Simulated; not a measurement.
## λ, α²F and ρ(T) of MoP (P-6m2)

Wanted: the electron–phonon coupling λ, α²F(ω) and the phonon-limited resistivity of MoP (P-6m2), on meshes from cheap to dear.

Main program and level: unnamed code; DFT PBE, scalar-relativistic, plane waves, PAW; PAW set soft_1.

**What experiment says.**

For MoP (single crystal grown by chemical vapor transport), “Extremely high conductivity observed in the triple point topological metal MoP” (2019, pmc:6554310) gives, by specific heat: Sommerfeld coefficient γ (electronic specific heat coefficient) 2.37 mJ/(mol K²).

### Step 1. Starting point

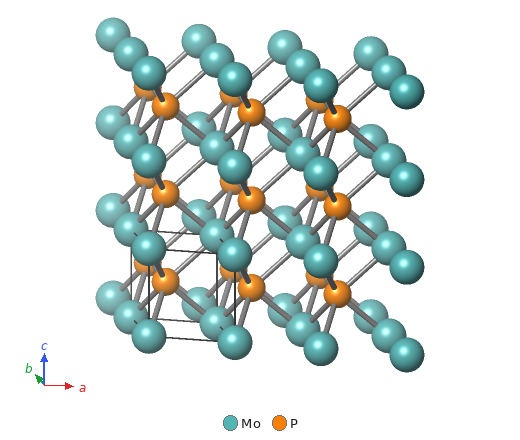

The starting structure, seen slightly off an axis (molybdenum teal, phosphorus orange). 3×2×3 cells are drawn. Bonds to atoms that aren't drawn are left out. Some periodic images of atoms are drawn too.

### Step 2. Quick single point

One cheap point first: pressure, gap and cost.

input.yaml

```yaml
crystal:
  lattice:
    - [3.223, 0.0, 0.0]
    - [-1.6115, 2.7911998764, 0.0]
    - [0.0, 0.0, 3.191]
  atoms:
    - { symbol: Mo, position: [0.0, 0.0, 0.0] }
    - { symbol: P, position: [0.3333333333, 0.6666666667, 0.5] }
kpoints:
  mp_grid: { grid: [6, 6, 6] }
hamiltonian:
  xc: pbe
  pseudopotentials: { kind: paw, paw: { folder: soft_1 } }
scf:
  occupations: { method: gaussian, width: 0.1 }
output:
  forces: true
  stress: true
  eigenvalues: true
```

Command:

```console
$ dft run input.yaml --threads 16 --pin off --max-ram 92160MiB --backend cuda --events-out ev --progress --plain --runs-dir out --max-vram 78GiB
```

Numbers of over 12 decimals in the logs are rounded to 6 here.

The log of the run:

```text
[the first part of the log is left out]
Internal energy: -5713.084309 eV  (E = F + TS)
E sigma→0 (E₀):  -5713.086324 eV
Entropy (-TS):   -0.004030 eV (-2.015 meV/atom)
Fermi energy:    17.313279 eV
--- Per-component energies (eV) ---
  E_band       = -62.993934
  E_kinetic    = 496.284887
  E_local      = -1008.402980  (includes V_loc(G=0)·N_el)
  E_nonlocal   = 180.841708
  E_hartree    = 359.861953
  E_xc         = -251.330577
  E_vxc        = -283.773488  (∫ρ·V_xc dr)
  E_paw        = -3770.339577  (= ΣΔE_a)
  E_vpaw       = -167.668512  (= ΣTr[D̂ρ^β])
  E_aug_tail   = 0.000050  (compensation charges beyond the density's cutoff)
  E_ewald      = -1719.999773
  E_smearing   = -0.004030  (= −TS)
  E_closure    = 0.000000  (closes the sum)
  Σ components = -5713.088339   (vs F -5713.088339, Δ=0.00e0)
--- Forces (eV/Å), atoms counted from 1 ---
  atom   1  Mo     0.00000000    -0.00000000     0.00000000
  atom   2  P      0.00000000    -0.00000000     0.00000000
  max |Σ_I F_I| component: 1.85e-16 eV/Å
--- Stress (GPa, compression-positive) ---
        3.083597      -0.000000       0.000000
        0.000000       3.083597       0.000000
        0.000000       0.000000       2.419812
  P = ⅓ Tr σ = 2.8623 GPa (28.623 kbar)
--- Band table (eV; the first three rows and the last of 28) ---
  k-point 0: bands = ["-43.9562", "-18.1070", "-17.8936", "-17.8936", "3.3117", "13.0610", "13.9378", "13.9378", "16.5300", "17.5104", "17.5104", "21.3681", "21.3681", "22.7901"]
  k-point 1: bands = ["-43.9511", "-18.1819", "-17.8871", "-17.8871", "3.7525", "12.4355", "14.1390", "14.1390", "16.5302", "16.6196", "16.6196", "21.8070", "21.8070", "23.1480"]
  k-point 2: bands = ["-43.9410", "-18.3288", "-17.8741", "-17.8741", "4.8823", "10.6238", "14.5124", "14.5124", "15.6426", "15.6426", "17.5978", "20.9025", "20.9025", "24.0426"]
  k-point 27: bands = ["-43.9004", "-18.3141", "-18.1061", "-18.0764", "6.4121", "10.3571", "11.5409", "13.9935", "15.9256", "18.7874", "20.5357", "21.4590", "21.5106", "22.2038"]
```

Elapsed: 0.79 s, on 1 × NVIDIA GB200 with 16 threads of Arm Neoverse V2, shared host; peak memory 1 GiB.

This step gave:

```
pressure          : 2.862 GPa
volume per atom   : 14.35 Å³/atom
metallic on mesh  : yes
gap on the k-mesh : 0 eV
```

The start is at 2.9 GPa on this mesh and has no gap.

### Step 3. Relaxing cell and atoms

Lattice constant and positions set the bands and the force constants, so the cell is relaxed first.

input.yaml, as its differences from that of step 2:

```diff
@@ -9,3 +9,3 @@
 kpoints:
-  mp_grid: { grid: [6, 6, 6] }
+  mp_grid: { grid: [12, 12, 10] }
 hamiltonian:
@@ -19 +19,6 @@
   eigenvalues: true
+relax:
+  adjacent_minimum: "off"
+  f_tol: 0.005
+  max_steps: 80
+  cell: { stress_tol: 0.05 }
```

The log of the run:

```text
[...]
Crystal: 2 atoms, lattice volume = 28.706 Å³
Basis set: ecut = 420 eV, 551 PW (Γ), exchange–correlation on 48×48×48 points (8 copies of the dense FFT grid, shifted against one another)
Bands: 14, of which v1, the nominal top of the filled ones, is band 10 counted from 1 (9 counted from 0)
Symmetry: 12 space group operations
[...]
k-points: 114 of 1440 (time reversal used)
[...]
SCF iter   1: F=—  HF=-5714.058280 eV  |F-HF|=—  |Δ(HF+E_count)|=         —  Δρ=9.55e-2  dr2=3.81e0  ethr=3.10e-3  ⟨swp⟩=5.8  Hψ=9805  notcnv=0
[...]
SCF iter   2: F=—  HF=-5713.521882 eV  |F-HF|=—  |Δ(HF+E_count)|=   5.36e-1  Δρ=6.45e-2  dr2=1.78e0  ethr=3.10e-3  ⟨swp⟩=2.1  Hψ=3098  notcnv=0
[...]
SCF iter   7: F=-5713.097926 eV  HF=-5713.097926 eV  |F-HF|=8.84e-9  |Δ(HF+E_count)|=   7.62e-8  Δρ=6.18e-6  dr2=1.28e-8  ethr=5.26e-10  ⟨swp⟩=5.3  Hψ=8317  notcnv=0
SCF 1 converged in 7 iterations: F = -5713.097926 eV  dr2 = 1.28e-8
[...]
relax step   1: F+E_penalty+E_count = -5713.09792553 eV  Δ(F+E_penalty+E_count) = +0.000e0 eV  max|allowed force component| = 0.000e0 eV/Å  Δτ_max = 0.0000 Å  P = +2.668 GPa  Ω = 28.706 Å³  (7 SCF iters, dr2 threshold 1.00e-7 eV, accepted)
[...]
Crystal: 2 atoms, lattice volume = 29.208 Å³
Basis set: ecut = 420 eV, 599 PW (Γ), exchange–correlation on 48×48×48 points (8 copies of the dense FFT grid, shifted against one another)
[...]
iter 1 solved again at ethr=3.54e-6 eV; its pass at ethr=3.10e-3 eV (dr2=6.73e-4 eV) is discarded
[...]
SCF iter   2: F=—  HF=-5713.099645 eV  |F-HF|=—  |Δ(HF+E_count)|=   1.43e-4  Δρ=7.01e-4  dr2=1.03e-4  ethr=3.54e-6  ⟨swp⟩=2.2  Hψ=2235  notcnv=0
[...]
SCF iter   6: F=-5713.099648 eV  HF=-5713.099648 eV  |F-HF|=5.09e-11  |Δ(HF+E_count)|=  4.73e-10  Δρ=4.93e-7  dr2=6.59e-11  ethr=3.82e-12  ⟨swp⟩=1.2  Hψ=5758  notcnv=0
SCF 2 converged in 6 iterations: F = -5713.099648 eV  dr2 = 6.59e-11
relax step   2: F+E_penalty+E_count = -5713.09964831 eV  Δ(F+E_penalty+E_count) = -1.723e-3 eV  max|allowed force component| = 1.850e-17 eV/Å  Δτ_max = 0.0000 Å  P = -0.755 GPa  Ω = 29.208 Å³  energy of the carried Pulay correction = -8.679e-5 eV  (6 SCF iters, dr2 threshold 2.00e-7 eV, accepted)
[...]
Crystal: 2 atoms, lattice volume = 29.067 Å³
[...]
SCF iter   6: F=-5713.100984 eV  HF=-5713.100984 eV  |F-HF|=1.82e-12  |Δ(HF+E_count)|=  1.09e-11  Δρ=1.86e-7  dr2=4.22e-12  ethr=1.00e-12  ⟨swp⟩=1.1  Hψ=5817  notcnv=0
SCF 3 converged in 6 iterations: F = -5713.100984 eV  dr2 = 4.22e-12
relax step   3: F+E_penalty+E_count = -5713.10098375 eV  Δ(F+E_penalty+E_count) = -1.335e-3 eV  max|allowed force component| = 9.252e-18 eV/Å  Δτ_max = 0.0000 Å  P = +0.007 GPa  Ω = 29.067 Å³  energy of the carried Pulay correction = -6.477e-5 eV  (6 SCF iters, dr2 threshold 2.00e-7 eV, accepted)
[...]
relax step   4: F+E_penalty+E_count = -5713.10098550 eV  Δ(F+E_penalty+E_count) = -1.752e-6 eV  max|allowed force component| = 9.252e-18 eV/Å  Δτ_max = 0.0000 Å  P = +0.004 GPa  Ω = 29.066 Å³  energy of the carried Pulay correction = -6.472e-5 eV  (7 SCF iters, dr2 threshold 1.09e-8 eV, accepted)
[...]
SCF iter   8: F=-5713.101051 eV  HF=-5713.101051 eV  |F-HF|=1.82e-12  |Δ(HF+E_count)|=  1.82e-12  Δρ=2.10e-10  dr2=3.51e-18  ethr=1.00e-12  ⟨swp⟩=1.9  Hψ=4176  notcnv=0
SCF 5 converged in 8 iterations: F = -5713.101051 eV  dr2 = 3.51e-18
relax step   5: F+E_penalty+E_count = -5713.10105136 eV  Δ(F+E_penalty+E_count) = -6.586e-5 eV  max|allowed force component| = 9.252e-18 eV/Å  Δτ_max = 0.0000 Å  P = +0.003 GPa  Ω = 29.066 Å³  stress off target by 4.83e-3 GPa  SCF on the basis re-selected at this cell (its energy is not comparable with the rows above)  (8 SCF iters)
basis re-selected at this cell: Δ(F+E_penalty+E_count) = -6.586e-5 eV, ΔP = -0.001 GPa vs the last step (what re-selecting the basis moved, of the pressure what is left beyond the Pulay correction that the steps carried, after the strain that the cell walked since its last selection, with what the two solves' SCF thresholds leave and, on support functions, any second-order correction that the steps lacked; it is no m [...]
SCF converged after 8 iterations
Free energy (F): -5713.101051 eV
[...]
Internal energy: -5713.096534 eV  (E = F + TS)
E sigma→0 (E₀):  -5713.098793 eV
Entropy (-TS):   -0.004517 eV (-2.259 meV/atom)
Fermi energy:    16.983136 eV
[...]
--- Stress (GPa, compression-positive) ---
        0.002394      -0.000000       0.000000
       -0.000000       0.002394       0.000000
        0.000000       0.000000       0.004832
  P = ⅓ Tr σ = 0.0032 GPa (0.032 kbar)
--- Band table (eV; the first three rows and the last of 114) ---
  k-point 0: bands = [... 6 lower, 13.6924, 13.6924, 16.3124, 17.2513, 17.2513, 21.0503, 21.0503, 22.4535]
  k-point 1: bands = [... 6 lower, 13.7678, 13.7678, 16.2449, 16.8592, 16.8592, 21.3390, 21.3390, 22.5941]
  k-point 2: bands = [... 6 lower, 13.9709, 13.9709, 16.1174, 16.1174, 16.4201, 21.4282, 21.4282, 22.9647]
  k-point 113: bands = [... 6 lower, 11.3155, 13.7651, 15.7014, 18.5077, 20.1830, 21.1068, 21.2239, 21.8642]
--- Relaxed structure (4 steps of the walk, 4 accepted, 1 SCFs on fresh bases) ---
  F+E_penalty+E_count = -5713.10105136 eV   max|allowed force component| = 9.252e-18 eV/Å   (the final SCF, on the basis selected at the relaxed cell)
  cell:  # Å, volume = 29.0656 Å³
    - [3.241449, 0.0, 0.0]
    - [-1.620724, 2.807177, 0.0]
    - [0.0, 0.0, 3.194258]
  atoms:
    - { symbol: Mo, position: [0, -3.7007434155248937e-17, 0.0] }
    - { symbol: P, position: [0.333333, 0.666667, 0.500000] }
```

Run time: 3 s. Hardware: 1 × NVIDIA GB200 with 16 threads; peak memory 1 GiB.

Relaxation path:

| step | energy less that of the first step (eV) | largest force component (eV/Å) | pressure (GPa) | volume (Å³) |
| --- | --- | --- | --- | --- |
| 1 | 0.0000 | 0.0000 | 2.67 | 28.71 |
| 2 | -0.0017 | 0.0000 | -0.76 | 29.21 |
| 3 | -0.0031 | 0.0000 | 0.01 | 29.07 |
| 4 | -0.0031 | 0.0000 | 0.00 | 29.07 |
| 5* | -0.0031 | 0.0000 | 0.00 | 29.07 |

Relaxation steps marked * repeat the geometry before them on a plane-wave basis chosen anew for their cell, so energy and pressure can jump there.

Forces are held to the 12 operations that the run works with; a distortion that breaks them can't arise in this run.

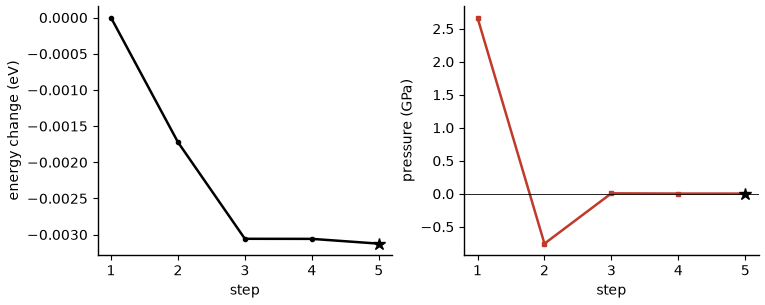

Energy and pressure along the relaxation. Stars mark steps on a basis chosen anew.

| conventional cell, symmetrised | before | after | change |
| --- | --- | --- | --- |
| a (Å) | 3.223 | 3.241 | +0.6 % |
| b (Å) | 3.223 | 3.241 | +0.6 % |
| c (Å) | 3.191 | 3.194 | +0.1 % |
| volume (Å³/atom) | 14.35 | 14.53 | +1.3 % |

The relaxed structure:

```cif
data_structure
_symmetry_space_group_name_H-M 'P 1'
_symmetry_Int_Tables_number 1
_cell_length_a 3.2414
_cell_length_b 3.2414
_cell_length_c 3.1943
_cell_angle_alpha 90.000
_cell_angle_beta 90.000
_cell_angle_gamma 120.000
_cell_volume 29.07
loop_
_atom_site_label
_atom_site_type_symbol
_atom_site_fract_x
_atom_site_fract_y
_atom_site_fract_z
_atom_site_occupancy
Mo1 Mo 0.00000 0.00000 0.00000 1
P2 P 0.33333 0.66667 0.50000 1
```

Numbers from this step:

```yaml
pressure: 0.003206 GPa
volume_per_atom: 14.53 Å³/atom
```

The largest force is now zero by symmetry and the largest stress component 0.0048 GPa.

### Step 4. Tight relaxation

No force is left; the cell is relaxed once more with another smearing and tight thresholds.

input.yaml, the sections that differ from step 3:

```yaml
crystal:
  lattice:
    - [3.241448501, 0.0, 0.0]
    - [-1.6207242505, 2.8071767469, 0.0]
    - [0.0, 0.0, 3.1942583938]
  atoms:
    - { symbol: Mo, position: [0.0, 0.0, 0.0] }
    - { symbol: P, position: [0.3333333333, 0.6666666667, 0.5] }
scf:
  occupations: { method: methfessel_paxton, width: 0.2 }
relax:
  adjacent_minimum: "off"
  f_tol: 0.001
  max_steps: 60
  cell: { stress_tol: 0.01 }
# kpoints, hamiltonian, output: as in step 3
```

The log of the run:

```text
[the first part of the log is left out]
  E_hartree    = 362.531248
  E_xc         = -251.006438
  E_vxc        = -283.342105  (∫ρ·V_xc dr)
  E_paw        = -3770.275881  (= ΣΔE_a)
  E_vpaw       = -167.586399  (= ΣTr[D̂ρ^β])
  E_aug_tail   = 0.000050  (compensation charges beyond the density's cutoff)
  E_ewald      = -1712.776771
  E_smearing   = -0.000284  (= −TS)
  E_closure    = 0.000000  (closes the sum)
  Σ components = -5713.098817   (vs F -5713.098817, Δ=0.00e0)
[...]
--- Stress (GPa, compression-positive) ---
        0.009711       0.000000       0.000000
        0.000000       0.009711       0.000000
        0.000000       0.000000      -0.002118
  P = ⅓ Tr σ = 0.0058 GPa (0.058 kbar)
--- Band table (eV; the first three rows and the last of 114) ---
[...]
--- Relaxed structure (2 steps of the walk, 2 accepted, 1 SCFs on fresh bases) ---
[...]
cell:  # Å, volume = 29.0622 Å³
    - [3.241241, 0.0, 0.0]
    - [-1.620620, 2.806997, 0.0]
    - [0.0, 0.0, 3.194301]
  atoms:
    - { symbol: Mo, position: [0, -3.700743415524895e-17, 0.0] }
    - { symbol: P, position: [0.333333, 0.666667, 0.500000] }
```

Run time: 2.3 s. Hardware: 1 × NVIDIA GB200 with 16 threads; peak memory 1.1 GiB; 6.3 s of CPU time.

Little changed from the start: no atom moved by 0.005 Å and no cell edge by 0.1 %.

Numbers from this step:

```
pressure : 0.005768 GPa
```

The largest force is now zero by symmetry and the largest stress component 0.0097 GPa, small enough for phonons.

(Part 1 of 3 ends here.)

[Logs are printed without paths, hosts, clocks, repeated set-up lines and the standing remarks that a program may print on its own settings, such as how far it seeks lower states.]

[Hosts, paths, dates, database ids (printed as entryN), source tags and the programs' standing remarks are cut or masked in the printed files.]
